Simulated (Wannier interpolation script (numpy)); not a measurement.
# Spin Hall conductivity of Ir as the cell is strained

Iridium (Ir) in the cubic space group Fm3̄m; a = 3.831 Å. Bands with spin–orbit coupling from PBE in Quantum ESPRESSO were turned into Wannier functions on 6 × 6 × 6 k-points and interpolated to 144 × 144 × 144 for the sum, with Fermi occupations at 300 K. Here σ^z_xy means spin along z carried along x by a field along y, in units of (ħ/e) S/cm; papers that use ħ/2e print twice the number. The other runs stretch or squeeze this cell along z and keep its volume.

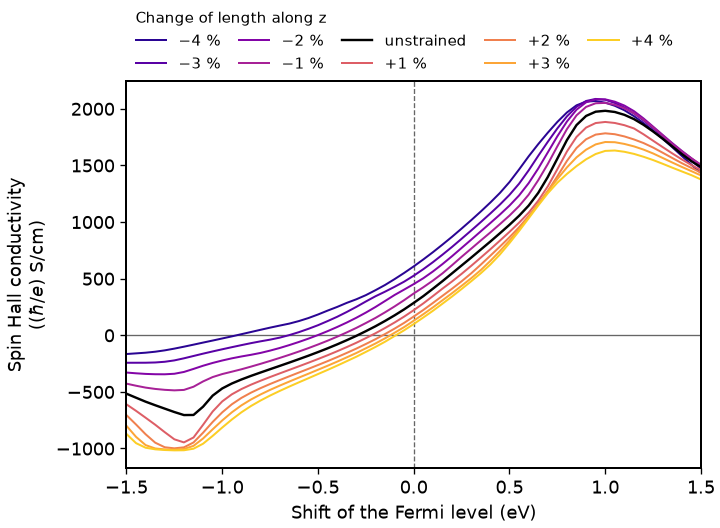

| change of length along z | spin Hall conductivity σ^z_xy at the Fermi level ((ħ/e) S/cm) |
| --- | --- |
| −4 % | 608 |
| −3 % | 526 |
| −2 % | 452 |
| −1 % | 369 |
| unstrained | 286 |
| +1 % | 221 |
| +2 % | 165 |
| +3 % | 128 |
| +4 % | 99 |

At the Fermi level the spin Hall conductivity σ^z_xy falls steadily from 608 to 99 (ħ/e) S/cm as the cell goes from squeezed to stretched along z. Each curve has its own Fermi level as zero. Impurity scattering (skew scattering, side jump) isn't included.

Values given without a source come from calculations.

Measured cost of this study's runs, whether or not they are used above (PBE, spin-orbit, Ir, 1 atom, cutoff 789.1 eV), on shared hosts:

| program | run | k-mesh | hardware | runs | wall time |
| --- | --- | --- | --- | --- | --- |
| Quantum ESPRESSO's pw.x | SCF | 9×9×9 | 8 MPI ranks of Intel Xeon 6975P-C (Granite Rapids) | 9 | 2.4 to 5.7 s each |
| Quantum ESPRESSO's pw.x | states at fixed density | 6×6×6 | 8 MPI ranks of Intel Xeon 6975P-C (Granite Rapids) | 9 | 14 to 19 s each |
| Wannier interpolation script | sums over meshes up to 144×144×144 | 6×6×6 | 8 threads of Intel Xeon 6975P-C (Granite Rapids) | 9 | 14 to 36 s each |

Each time is that of one step. Some steps read the files of earlier runs, which need not all be listed here.
